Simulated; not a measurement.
# KC8: a trial structure relaxed, part 2 of 3

Aim: relax KC8 from this start, structure listed in a database for this formula (Fddd, No. 70), and see where it ends.

DFT PBE, scalar-relativistic, plane waves, PAW.

## Step 3: Coarse relaxation

Contents of input.yaml:

```yaml
crystal:
  lattice:
    - [0.0, 4.2910366617, 10.5319133547]
    - [2.4779201559, 0.0, 10.5319133547]
    - [2.4779201559, 4.2910366617, 0.0]
  atoms:
    - { symbol: K, position: [0.5, 0.5, 0.5] }
    - { symbol: K, position: [0.75, 0.75, 0.75] }
    - { symbol: C, position: [0.04099313, 0.70910616, 0.79252099] }
    - { symbol: C, position: [0.45737972, 0.79252099, 0.70910616] }
    - { symbol: C, position: [0.79252099, 0.45737972, 0.04099313] }
    - { symbol: C, position: [0.70910616, 0.04099313, 0.45737972] }
    - { symbol: C, position: [0.20900687, 0.54089384, 0.45747901] }
    - { symbol: C, position: [0.79262028, 0.45747901, 0.54089384] }
    - { symbol: C, position: [0.45747901, 0.79262028, 0.20900687] }
    - { symbol: C, position: [0.54089384, 0.20900687, 0.79262028] }
    - { symbol: C, position: [0.53987944, 0.20775979, 0.29356514] }
    - { symbol: C, position: [0.95879563, 0.29356514, 0.20775979] }
    - { symbol: C, position: [0.29356514, 0.95879563, 0.53987944] }
    - { symbol: C, position: [0.20775979, 0.53987944, 0.95879563] }
    - { symbol: C, position: [0.71012056, 0.04224021, 0.95643486] }
    - { symbol: C, position: [0.29120437, 0.95643486, 0.04224021] }
    - { symbol: C, position: [0.95643486, 0.29120437, 0.71012056] }
    - { symbol: C, position: [0.04224021, 0.71012056, 0.29120437] }
basis:
  ecutwfc: 420
kpoints:
  mp_grid: { grid: [4, 4, 4] }
hamiltonian:
  xc: pbe
scf:
  occupations: { method: gaussian, width: 0.1 }
  lower_state_search: "off"
output:
  forces: true
  stress: true
  eigenvalues: true
relax:
  adjacent_minimum: "off"
  f_tol: 0.04
  max_steps: 70
  cell: { stress_tol: 0.4 }
```

Command:

```console
$ dft run input.yaml --threads 1 --pin off --max-ram 2560MiB --backend cpu --events-out ev --progress --plain --runs-dir out
```

The program printed:

```text
Warning: RAYON_NUM_THREADS=1 ignored (pool sized by the plan → 1); use --threads N
basis.fft_grid_basis auto: the FFT boxes are laid along the combinations [[1, -1, 0], [0, 1, 0], [0, 0, 1]] of the cell's own vectors, 4.955, 10.819 and 4.955 Å long. The dense box has 36×75×36 points. Along the cell's own vectors, as sized, it would have 80×75×36, 2.22 times as many. basis.fft_grid_basis: typed keeps the cell's own vectors: state it where this run's energies or levels are differenced outside the engine with another run's, or held beside a run that keeps those vectors.
Engine: dft, aarch64-unknown-linux-gnu
Pseudopotentials: kind: paw
Pseudopotential: K, paw, valence charge 9, recommended cutoff 420 eV (normal), K.paw
Pseudopotential: C, paw, valence charge 4, recommended cutoff 420 eV (normal), C.paw
Functional definition: PBE
  parameter kappa = 0.804
  parameter beta = 0.06672455060314922
  exchange = pbe_x(kappa = kappa, mu = beta*pi^2/3)
  correlation = pbe_c(beta = beta)
Crystal: 18 atoms, lattice volume = 223.968 Å³
Basis set: ecut = 420 eV, 4365 PW (Γ), FFT grids on a1−a2, a2, a3, exchange–correlation on 72×150×72 points (8 copies of the dense FFT grid, shifted against one another)
Bands: 59, of which v1, the nominal top of the filled ones, is band 41 counted from 1 (40 counted from 0)
Symmetry: 8 space group operations
Space group: Fddd (ITA 70), of the structure as read, at distance tolerance 6.1e-5 Å
k-points: 18 of 64
Non-local potential: K, projectors of the file, l = 0: 3, l = 1: 2, l = 2: 2
Non-local potential: C, projectors of the file, l = 0: 2, l = 1: 2, l = 2: 1
PAW form: soft (Blöchl's): semilocal exchange-correlation on the pseudo side does not see the compensation charge
PAW one-centre angular grid: K, 110 points (default); XC on 64 Gauss nodes
PAW one-centre angular grid: C, 110 points (default); XC on 64 Gauss nodes
Initial density: superposition of atomic densities (neutral atoms: chi_scale 0, normalization atom), corrected by the library's trained network
Initial wavefunctions: pseudopotential atomic-orbital guess
Functional: x = pbe(κ = 0.804, μ = 0.2195149727645171), c = pbe(β = 0.06672455060314922)
SCF iter   1: F=—  HF=-7091.394681 eV  |F-HF|=—  |Δ(HF+E_count)|=         —  Δρ=4.31e-3  dr2=1.26e-1  ethr=1.77e-3  ⟨swp⟩=11.5  Hψ=6739  notcnv=0  defer=78
preconditioner: auto → LDOS  [metal: Δε(μ)=0.060 eV  Ē_g=14.940 eV  σ=0.100 eV  W_gap=0.31  n_scr=40 (ndim 8)  ℏωp=21.9 eV  f_vac=0.200  D(μ)=1.54/eV (n_scr^D=2)  β→1.0]
SCF iter   2: F=—  HF=-7091.402011 eV  |F-HF|=—  |Δ(HF+E_count)|=   7.33e-3  Δρ=1.60e-3  dr2=7.53e-3  ethr=1.54e-4  ⟨swp⟩=2.3  Hψ=1817  notcnv=0  defer=176
SCF iter   3: F=—  HF=-7091.411697 eV  |F-HF|=—  |Δ(HF+E_count)|=   9.69e-3  Δρ=8.29e-4  dr2=3.20e-3  ethr=9.18e-6  ⟨swp⟩=2.0  Hψ=1750  notcnv=0  defer=176
SCF iter   4: F=—  HF=-7091.412104 eV  |F-HF|=—  |Δ(HF+E_count)|=   4.07e-4  Δρ=1.77e-4  dr2=1.03e-4  ethr=3.90e-6  ⟨swp⟩=2.0  Hψ=1735  notcnv=0  defer=176
SCF iter   5: F=—  HF=-7091.412161 eV  |F-HF|=—  |Δ(HF+E_count)|=   5.75e-5  Δρ=4.13e-5  dr2=4.10e-6  ethr=1.25e-7  ⟨swp⟩=2.0  Hψ=1632  notcnv=0  defer=176
SCF iter   6: F=—  HF=-7091.412162 eV  |F-HF|=—  |Δ(HF+E_count)|=   4.92e-7  Δρ=1.27e-5  dr2=4.96e-7  ethr=5.00e-9  ⟨swp⟩=2.3  Hψ=1821  notcnv=0  defer=179
SCF iter   7: F=-7091.412162 eV  HF=-7091.412162 eV  |F-HF|=9.72e-9  |Δ(HF+E_count)|=   3.29e-8  Δρ=4.61e-6  dr2=6.66e-8  ethr=1.22e-10  ⟨swp⟩=16.9  Hψ=6459  notcnv=0
SCF 1 converged in 7 iterations: F = -7091.412162 eV  dr2 = 6.66e-8
relax step   1: F+E_penalty+E_count = -7091.41216198 eV  Δ(F+E_penalty+E_count) = +0.000e0 eV  max|allowed force component| = 4.175e-1 eV/Å  Δτ_max = 0.0000 Å  P = +2.526 GPa  Ω = 223.968 Å³  (7 SCF iters, dr2 threshold 1.00e-7 eV, accepted)
Crystal: 18 atoms, lattice volume = 229.015 Å³
Basis set: ecut = 420 eV, 4465 PW (Γ), FFT grids on a1−a2, a2, a3, exchange–correlation on 72×150×72 points (8 copies of the dense FFT grid, shifted against one another)
Initial density: handed on by an earlier stage of this run
Initial wavefunctions: those handed on with the density
iter 1 solved again at ethr=3.97e-5 eV; its pass at ethr=3.10e-3 eV (dr2=3.25e-2 eV) is discarded
SCF iter   1: F=—  HF=-7091.449603 eV  |F-HF|=—  |Δ(HF+E_count)|=         —  Δρ=3.38e-3  dr2=3.44e-2  ethr=3.97e-5  ⟨swp⟩=3.0  Hψ=4766  notcnv=0
preconditioner: auto → LDOS  [metal: Δε(μ)=0.082 eV  Ē_g=14.693 eV  σ=0.100 eV  W_gap=0.44  n_scr=44 (ndim 8)  ℏωp=21.7 eV  f_vac=0.223  D(μ)=2.07/eV (n_scr^D=4)  β→1.0]
SCF iter   2: F=—  HF=-7091.439129 eV  |F-HF|=—  |Δ(HF+E_count)|=   1.05e-2  Δρ=1.18e-3  dr2=2.70e-3  ethr=3.97e-5  ⟨swp⟩=2.0  Hψ=1766  notcnv=0
SCF iter   3: F=—  HF=-7091.438384 eV  |F-HF|=—  |Δ(HF+E_count)|=   7.44e-4  Δρ=1.96e-4  dr2=1.74e-4  ethr=3.29e-6  ⟨swp⟩=2.0  Hψ=1713  notcnv=0
SCF iter   4: F=—  HF=-7091.438355 eV  |F-HF|=—  |Δ(HF+E_count)|=   2.93e-5  Δρ=9.57e-5  dr2=4.02e-5  ethr=2.12e-7  ⟨swp⟩=2.2  Hψ=1749  notcnv=0
SCF iter   5: F=-7091.438350 eV  HF=-7091.438349 eV  |F-HF|=1.01e-6  |Δ(HF+E_count)|=   6.05e-6  Δρ=1.79e-5  dr2=1.62e-6  ethr=2.20e-9  ⟨swp⟩=19.8  Hψ=6545  notcnv=0
SCF 2 converged in 5 iterations: F = -7091.438350 eV  dr2 = 1.62e-6
relax step   2: F+E_penalty+E_count = -7091.43835009 eV  Δ(F+E_penalty+E_count) = -2.619e-2 eV  max|allowed force component| = 2.509e-1 eV/Å  Δτ_max = 0.0122 Å  P = +0.602 GPa  Ω = 229.015 Å³  energy of the carried Pulay correction = -1.086e-2 eV  (5 SCF iters, dr2 threshold 1.80e-6 eV, accepted)
Crystal: 18 atoms, lattice volume = 228.862 Å³
iter 1 solved again at ethr=9.60e-7 eV; its pass at ethr=3.10e-3 eV (dr2=7.87e-4 eV) is discarded
SCF iter   1: F=—  HF=-7091.445301 eV  |F-HF|=—  |Δ(HF+E_count)|=         —  Δρ=8.30e-4  dr2=9.90e-4  ethr=9.60e-7  ⟨swp⟩=3.0  Hψ=4400  notcnv=0
preconditioner: auto → LDOS  [metal: Δε(μ)=0.007 eV  Ē_g=14.746 eV  σ=0.100 eV  W_gap=0.04  n_scr=44 (ndim 8)  ℏωp=21.7 eV  f_vac=0.219  D(μ)=1.46/eV (n_scr^D=2)  β→1.0]
SCF iter   2: F=—  HF=-7091.445079 eV  |F-HF|=—  |Δ(HF+E_count)|=   2.22e-4  Δρ=2.77e-4  dr2=2.00e-4  ethr=9.60e-7  ⟨swp⟩=2.2  Hψ=1789  notcnv=0
SCF iter   3: F=—  HF=-7091.445000 eV  |F-HF|=—  |Δ(HF+E_count)|=   7.89e-5  Δρ=4.54e-5  dr2=6.32e-6  ethr=2.44e-7  ⟨swp⟩=2.1  Hψ=1702  notcnv=0
SCF iter   4: F=-7091.444998 eV  HF=-7091.444999 eV  |F-HF|=9.42e-7  |Δ(HF+E_count)|=   8.52e-7  Δρ=2.00e-5  dr2=1.35e-6  ethr=2.20e-9  ⟨swp⟩=23.7  Hψ=6468  notcnv=0
SCF 3 converged in 4 iterations: F = -7091.444998 eV  dr2 = 1.35e-6
relax step   3: F+E_penalty+E_count = -7091.44499819 eV  Δ(F+E_penalty+E_count) = -6.648e-3 eV  max|allowed force component| = 9.318e-2 eV/Å  Δτ_max = 0.0022 Å  P = -0.080 GPa  Ω = 228.862 Å³  energy of the carried Pulay correction = -1.053e-2 eV  (4 SCF iters, dr2 threshold 1.80e-6 eV, accepted)
Crystal: 18 atoms, lattice volume = 228.655 Å³
iter 1 solved again at ethr=3.41e-7 eV; its pass at ethr=3.10e-3 eV (dr2=2.80e-4 eV) is discarded
SCF iter   1: F=—  HF=-7091.446376 eV  |F-HF|=—  |Δ(HF+E_count)|=         —  Δρ=4.08e-4  dr2=2.93e-4  ethr=3.41e-7  ⟨swp⟩=2.1  Hψ=3538  notcnv=0
preconditioner: auto → LDOS  [metal: Δε(μ)=0.031 eV  Ē_g=14.757 eV  σ=0.100 eV  W_gap=0.18  n_scr=44 (ndim 8)  ℏωp=21.7 eV  f_vac=0.219  D(μ)=1.43/eV (n_scr^D=2)  β→1.0]
SCF iter   2: F=—  HF=-7091.446271 eV  |F-HF|=—  |Δ(HF+E_count)|=   1.05e-4  Δρ=1.49e-4  dr2=4.25e-5  ethr=3.41e-7  ⟨swp⟩=2.0  Hψ=1739  notcnv=0
SCF iter   3: F=-7091.446250 eV  HF=-7091.446250 eV  |F-HF|=1.22e-7  |Δ(HF+E_count)|=   2.05e-5  Δρ=1.19e-5  dr2=3.78e-7  ethr=6.62e-10  ⟨swp⟩=11.7  Hψ=6330  notcnv=0
SCF 4 converged in 3 iterations: F = -7091.446250 eV  dr2 = 3.78e-7
relax step   4: F+E_penalty+E_count = -7091.44625012 eV  Δ(F+E_penalty+E_count) = -1.252e-3 eV  max|allowed force component| = 4.161e-3 eV/Å  Δτ_max = 0.0011 Å  P = +0.004 GPa  Ω = 228.655 Å³  energy of the carried Pulay correction = -1.009e-2 eV  (3 SCF iters, dr2 threshold 5.43e-7 eV, accepted)
Initial wavefunctions: pseudopotential atomic-orbital guess (no wavefunctions were taken with the density)
iter 1 solved again at ethr=1.81e-8 eV; its pass at ethr=3.10e-3 eV (dr2=1.49e-5 eV) is discarded
SCF iter   1: F=—  HF=-7091.457875 eV  |F-HF|=—  |Δ(HF+E_count)|=         —  Δρ=1.07e-4  dr2=4.34e-6  ethr=1.81e-8  ⟨swp⟩=4.7  Hψ=10105  notcnv=0  defer=1
preconditioner: auto → LDOS  [metal: Δε(μ)=0.029 eV  Ē_g=14.754 eV  σ=0.100 eV  W_gap=0.16  n_scr=44 (ndim 8)  ℏωp=21.7 eV  f_vac=0.219  D(μ)=1.44/eV (n_scr^D=2)  β→1.0]
SCF iter   2: F=—  HF=-7091.457889 eV  |F-HF|=—  |Δ(HF+E_count)|=   1.35e-5  Δρ=1.41e-5  dr2=4.27e-7  ethr=5.29e-9  ⟨swp⟩=2.0  Hψ=1791  notcnv=0  defer=1
SCF iter   3: F=—  HF=-7091.457889 eV  |F-HF|=—  |Δ(HF+E_count)|=   1.07e-7  Δρ=4.52e-6  dr2=6.96e-8  ethr=5.21e-10  ⟨swp⟩=2.0  Hψ=1720  notcnv=0  defer=1
SCF iter   4: F=-7091.457889 eV  HF=-7091.457889 eV  |F-HF|=2.58e-9  |Δ(HF+E_count)|=   1.58e-8  Δρ=1.13e-6  dr2=3.63e-9  ethr=1.40e-11  ⟨swp⟩=13.5  Hψ=5219  notcnv=0
SCF 5 converged in 4 iterations: F = -7091.457889 eV  dr2 = 3.63e-9
relax step   5: F+E_penalty+E_count = -7091.45788863 eV  Δ(F+E_penalty+E_count) = -1.164e-2 eV  max|allowed force component| = 4.399e-3 eV/Å  Δτ_max = 0.0000 Å  P = +0.078 GPa  Ω = 228.655 Å³  stress off target by 1.56e-1 GPa  SCF on the basis re-selected at this cell (its energy is not comparable with the rows above)  (4 SCF iters)
basis re-selected at this cell: Δ(F+E_penalty+E_count) = -1.164e-2 eV, ΔP = +0.074 GPa vs the last step (what re-selecting the basis moved, of the pressure what is left beyond the Pulay correction that the steps carried, after the strain that the cell walked since its last selection, with what the two solves' SCF thresholds leave and, on support functions, any second-order correction that the steps lacked; it is no measure of the basis error at this ecutwfc). This SCF's stress stands 1.56e-1 GPa from its target on what of the cell is left free (relax.cell.stress_tol is 4.00e-1 GPa) and its largest allowed force component is 4.40e-3 eV/Å (relax.f_tol is 4.00e-2 eV/Å): within both
SCF converged after 4 iterations
Free energy (F): -7091.457889 eV
Harris-Foulkes:  -7091.457889 eV  (|F-HF|=2.58e-9)
Internal energy: -7091.450689 eV  (E = F + TS)
E sigma→0 (E₀):  -7091.454289 eV
Entropy (-TS):   -0.007200 eV (-0.400 meV/atom)
Fermi energy:    7.222554 eV
--- Per-component energies (eV) ---
  E_band       = -393.561446
  E_kinetic    = 1969.862137
  E_local      = -4889.502187  (includes V_loc(G=0)·N_el)
  E_nonlocal   = 458.380543
  E_hartree    = 1759.894900
  E_xc         = -1042.122602
  E_vxc        = -1285.967335  (∫ρ·V_xc dr)
  E_paw        = -3152.748704  (= ΣΔE_a)
  E_vpaw       = -166.121494  (= ΣTr[D̂ρ^β])
  E_aug_tail   = 0.000109  (compensation charges beyond the density's cutoff)
  E_ewald      = -2195.214886
  E_smearing   = -0.007200  (= −TS)
  E_closure    = 0.000000  (closes the sum)
  Σ components = -7091.457889   (vs F -7091.457889, Δ=0.00e0)
--- Forces (eV/Å), atoms counted from 1 ---
  atom   1  K      0.00000000    -0.00000000     0.00000000
  atom   2  K      0.00000000     0.00000000     0.00000000
  atom   3  C     -0.00030905     0.00439871    -0.00082866
  atom   4  C     -0.00030905    -0.00439871     0.00082866
  atom   5  C      0.00030905     0.00439871     0.00082866
  atom   6  C      0.00030905    -0.00439871    -0.00082866
  atom   7  C      0.00030905    -0.00439871     0.00082866
  atom   8  C      0.00030905     0.00439871    -0.00082866
  atom   9  C     -0.00030905    -0.00439871    -0.00082866
  atom  10  C     -0.00030905     0.00439871     0.00082866
  atom  11  C      0.00046421     0.00292996     0.00202258
  atom  12  C      0.00046421    -0.00292996    -0.00202258
  atom  13  C     -0.00046421     0.00292996    -0.00202258
  atom  14  C     -0.00046421    -0.00292996     0.00202258
  atom  15  C     -0.00046421    -0.00292996    -0.00202258
  atom  16  C     -0.00046421     0.00292996     0.00202258
  atom  17  C      0.00046421    -0.00292996     0.00202258
  atom  18  C      0.00046421     0.00292996    -0.00202258
  max |Σ_I F_I| component: 2.17e-18 eV/Å
--- Stress (GPa, compression-positive) ---
       -0.029303       0.000000      -0.000000
        0.000000       0.105723      -0.000000
       -0.000000      -0.000000       0.156223
  P = ⅓ Tr σ = 0.0775 GPa (0.775 kbar)
--- Band table (eV; the first three rows and the last of 18) ---
  k-point 0: bands = ["-25.2201", "-25.2194", "-13.4233", "-13.3723", "-8.8821", "-8.8755", "-8.8327", "-8.8320", "-8.7821", "-8.6657", "-8.2282", "-8.2198", "-8.1960", "-8.1352", "-8.1336", "-8.0886", "-7.1395", "-7.1121", "-7.0866", "-7.0852", "-7.0308", "-6.9926", "-1.9296", "-1.5548", "-0.3479", "-0.3461", "-0.3248", "-0.3236", "-0.3048", "-0.3039", "2.9945", "2.9952", "2.9965", "2.9973", "3.1971", "3.2790", "3.2874", "3.3794", "3.4012", "3.4603", "6.6684", "7.0425", "7.0818", "7.1744", "7.2044", "7.4011", "7.4017", "8.4780", "11.4046", "11.6520", "11.7692", "11.8479", "12.1070", "12.6081", "12.8137", "12.8613", "12.8842", "12.9235", "12.9708"]
  k-point 1: bands = ["-25.2195", "-25.2189", "-13.0579", "-13.0125", "-10.2207", "-10.2052", "-9.0917", "-9.0443", "-8.9686", "-8.8735", "-8.7561", "-8.7166", "-8.6574", "-8.5684", "-8.4605", "-8.4522", "-5.9291", "-5.9145", "-5.9078", "-5.9055", "-4.6305", "-4.6286", "-1.4695", "-1.3574", "-1.3404", "-1.3361", "-1.3210", "-1.1721", "0.0313", "0.0321", "1.6102", "1.6110", "1.8114", "1.8280", "2.3046", "2.3052", "3.0155", "3.1203", "3.1626", "3.2221", "7.3585", "7.6481", "7.7507", "7.8573", "7.9438", "8.8380", "9.1913", "9.2924", "10.8102", "11.1212", "11.6002", "11.8983", "12.3708", "12.4617", "12.7101", "12.9973", "13.1576", "13.2485", "13.3343"]
  k-point 2: bands = ["-25.2188", "-25.2185", "-12.0193", "-11.9582", "-11.9353", "-11.9134", "-9.3280", "-9.2891", "-9.1811", "-9.1778", "-8.7812", "-8.7585", "-8.7201", "-8.6402", "-8.5076", "-8.5019", "-4.5072", "-4.4872", "-4.4855", "-4.4674", "-2.8429", "-2.8305", "-2.8238", "-2.8237", "-1.3945", "-1.3841", "-1.3834", "-1.3739", "-0.2189", "-0.1116", "-0.0858", "0.0647", "1.0186", "1.0201", "1.0205", "1.0231", "2.8472", "2.9144", "2.9946", "3.0742", "8.2933", "8.3179", "8.4290", "8.4325", "9.0774", "9.1862", "9.7106", "10.1532", "11.5602", "12.1341", "12.1914", "12.3628", "12.4992", "12.8169", "12.8191", "12.8355", "12.8589", "12.9374", "13.0886"]
  k-point 17: bands = ["-25.2197", "-25.2197", "-13.3981", "-13.3981", "-8.8700", "-8.8700", "-8.7892", "-8.7892", "-8.7767", "-8.7767", "-8.2311", "-8.2311", "-8.1765", "-8.1765", "-8.0951", "-8.0951", "-7.1232", "-7.1232", "-7.0859", "-7.0859", "-7.0119", "-7.0119", "-1.7459", "-1.7459", "-0.3470", "-0.3470", "-0.3243", "-0.3243", "-0.3043", "-0.3043", "2.9950", "2.9950", "2.9970", "2.9970", "3.2140", "3.2140", "3.3774", "3.3774", "3.4105", "3.4105", "6.8784", "6.8784", "7.1070", "7.1070", "7.3753", "7.3753", "7.7795", "7.7795", "11.4394", "11.4394", "12.0253", "12.0253", "12.5339", "12.5339", "12.6305", "12.6305", "12.9759", "12.9759", "12.9979"]
--- Relaxed structure (4 steps of the walk, 4 accepted, 1 SCFs on fresh bases) ---
  F+E_penalty+E_count = -7091.45788863 eV   max|allowed force component| = 4.399e-3 eV/Å   (the final SCF, on the basis selected at the relaxed cell)
  cell:  # Å, volume = 228.6552 Å³
    - [-9.513416858018368e-18, 4.310460406558708, 10.655504612132091]
    - [2.489163405262292, -3.017917668215241e-32, 10.655504612132091]
    - [2.489163405262292, 4.310460406558708, -2.2382910483632895e-18]
  atoms:
    - { symbol: K, position: [0.5, 0.5, 0.5] }
    - { symbol: K, position: [0.7500000000000001, 0.7500000000000001, 0.7499999999999999] }
    - { symbol: C, position: [0.04147456426658663, 0.7085348234412081, 0.7920589329238596] }
    - { symbol: C, position: [0.4579316793683458, 0.79205893292386, 0.7085348234412079] }
    - { symbol: C, position: [0.7920589329238599, 0.45793167936834583, 0.041474564266586356] }
    - { symbol: C, position: [0.708534823441208, 0.04147456426658669, 0.45793167936834556] }
    - { symbol: C, position: [0.20852543573341364, 0.5414651765587919, 0.45794106707614] }
    - { symbol: C, position: [0.7920683206316546, 0.4579410670761402, 0.5414651765587917] }
    - { symbol: C, position: [0.4579410670761402, 0.7920683206316546, 0.20852543573341342] }
    - { symbol: C, position: [0.5414651765587919, 0.20852543573341364, 0.7920683206316542] }
    - { symbol: C, position: [0.5412209359091528, 0.20744197893457605, 0.2919310119104643] }
    - { symbol: C, position: [0.9594060732458072, 0.2919310119104643, 0.20744197893457594] }
    - { symbol: C, position: [0.29193101191046444, 0.9594060732458071, 0.5412209359091525] }
    - { symbol: C, position: [0.20744197893457622, 0.5412209359091527, 0.959406073245807] }
    - { symbol: C, position: [0.7087790640908472, 0.042558021065424056, 0.9580689880895357] }
    - { symbol: C, position: [0.29059392675419315, 0.9580689880895358, 0.042558021065423834] }
    - { symbol: C, position: [0.9580689880895357, 0.2905939267541932, 0.708779064090847] }
    - { symbol: C, position: [0.042558021065424056, 0.7087790640908472, 0.29059392675419304] }
```

Wall time 71 s (1 thread of Arm Neoverse V2, shared host); peak memory 0.54 GiB.

Relaxation path:

```
step  E - E(step 1) (eV/cell)  largest force component (eV/Å)  pressure (GPa)  volume (Å³)
   1                   0.0000                          0.4175            2.53       223.97
   2                  -0.0262                          0.2509            0.60       229.01
   3                  -0.0328                          0.0932           -0.08       228.86
   4                  -0.0341                          0.0042            0.00       228.66
   5                  -0.0457                          0.0044            0.08       228.66
```

Step 1 is the start. Step 5 repeats the geometry before it on a plane-wave basis chosen anew for that cell, so its energy need not be comparable with the rows above.

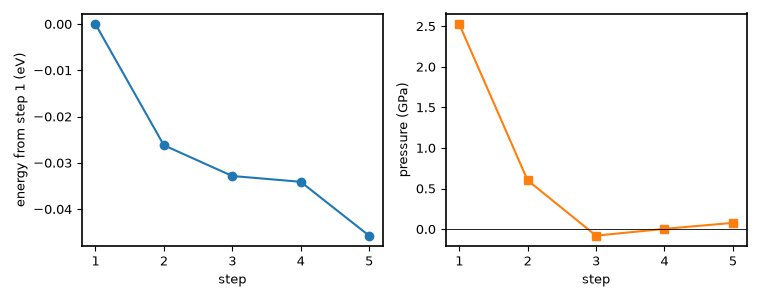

Energy and pressure along the relaxation.

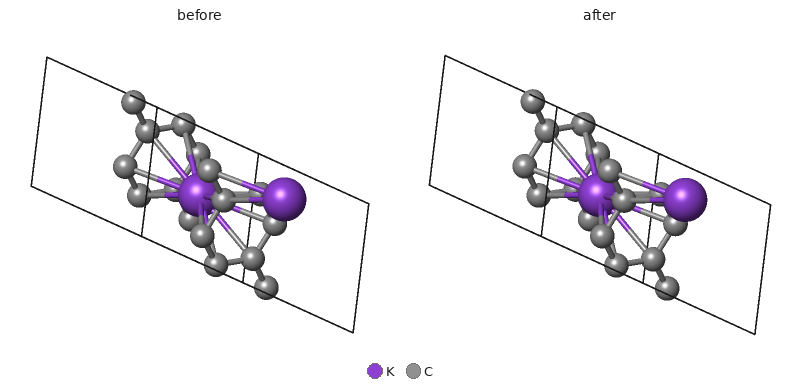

Before and after, at one scale.

|  | before | after | change |
| --- | --- | --- | --- |
| a (Å) | 11.373 | 11.494 | +1.1 % |
| b (Å) | 10.819 | 10.942 | +1.1 % |
| c (Å) | 4.955 | 4.978 | +0.5 % |
| α (°) | 83.42 | 83.47 | +0.1 % |
| β (°) | 70.93 | 71.05 | +0.2 % |
| γ (°) | 25.65 | 25.48 | -0.6 % |
| volume (Å³/atom) | 12.44 | 12.70 | +2.1 % |
| shortest distance (Å) | 1.425 | 1.434 | +0.6 % |
| space group (0.01 Å) | Fddd | Fddd | same |

Forces and stress were held to the start's 8 operations: a distortion of lower symmetry was not tested.

(Continued in part 3 of 3.)
